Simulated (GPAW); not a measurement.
## BeSe (F-43m): refractive index against wavelength

The refractive index of BeSe (F-43m) below the direct gap (4.70 eV on the mesh) is read from one computed spectrum, n = √(Re ε).

It takes space group F-43m (No. 216, cubic). The conventional cell has a = 5.070 Å, b = 5.070 Å, c = 5.070 Å, α = 90.00°, β = 90.00°, γ = 90.00°. Se on site c has 4 Be at 2.20 Å as nearest neighbours. Be on site a is surrounded by 4 Se at 2.20 Å.

Method: GPAW 26.7.0, PBE, RPA, k-mesh 16×16×16, local fields up to 50 eV, Lorentzian half width 0.05 eV.

Launch of the response step: `OMP_NUM_THREADS=1 python df.py`. The run took 41 s, its band step included, on 1 thread of Arm Neoverse V1 (shared host).

```tsv
wavelength (nm)	photon energy E (eV)	n
1064	1.165	2.4054
850	1.459	2.4224
700	1.771	2.4457
633	1.959	2.4624
532	2.331	2.5027
450	2.755	?
405	3.061	2.6179
```

In the single-oscillator model n² − 1 = E₀E_d/(E₀² − E²), so 1/(n² − 1) = E₀/E_d − E²/(E₀E_d) is linear in E².

Working, on the rows shown:

| x = E² (eV²) | y = 1/(n² − 1) |
| --- | --- |
| 1.35784 | 0.208945 |
| 2.12762 | 0.205422 |
| 3.13716 | 0.200745 |
| 3.83641 | 0.197495 |
| 5.43137 | 0.189987 |
| 9.37179 | 0.170841 |

Means: x̄ = 4.2104, ȳ = 0.19557. Σ(x − x̄)(y − ȳ) = -0.1994, Σ(x − x̄)² = 41.9. Slope = -0.1994 / 41.9 = -0.004759; intercept = ȳ − slope · x̄ = 0.21561. Turned back into n, the line misses the rows shown by at most 0.0013.

**Question.** What does the fit predict for the withheld row, and how well does it do?

**Answer.** At x = 7.5912 the line gives y = 0.17948, that is 2.5635. The run gave 2.5628, so the interpolation is off by 0.00071, 0.3 % of the range in the table.

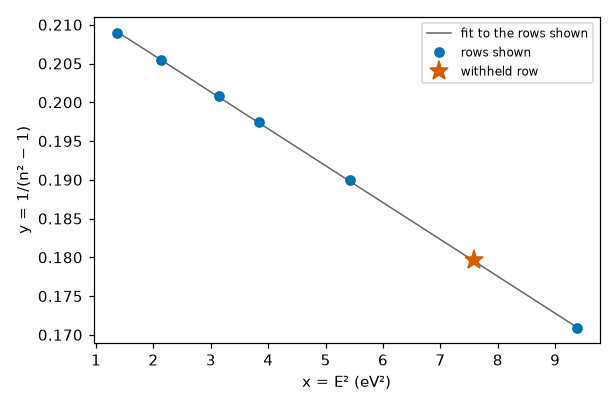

Refitted with all rows, the slope is -0.004753 and the intercept 0.2156. These give E₀ = √(intercept/−slope) = 6.74 eV and E_d = E₀/intercept = 31.2 eV; E₀ is 1.4 times the direct gap. The electronic limit at long wavelengths, without lattice vibrations, is n = √(1 + 1/intercept) = 2.375. The cell comes from an older database entry, whose edges can be off by a per cent or so. Excitons are left out; PBE gaps are as a rule too small. The values come from a sum over the points of one k-mesh and carry its error, which grows as the direct gap shrinks. The local-field cutoff holds few shells of reciprocal vectors for this small cell, so ε∞ can read a few per cent high. Spin-orbit coupling is left out.

[Logs are printed without paths, hosts, clocks, repeated set-up lines and the standing remarks that a program may print on its own settings, such as how far it seeks lower states.]
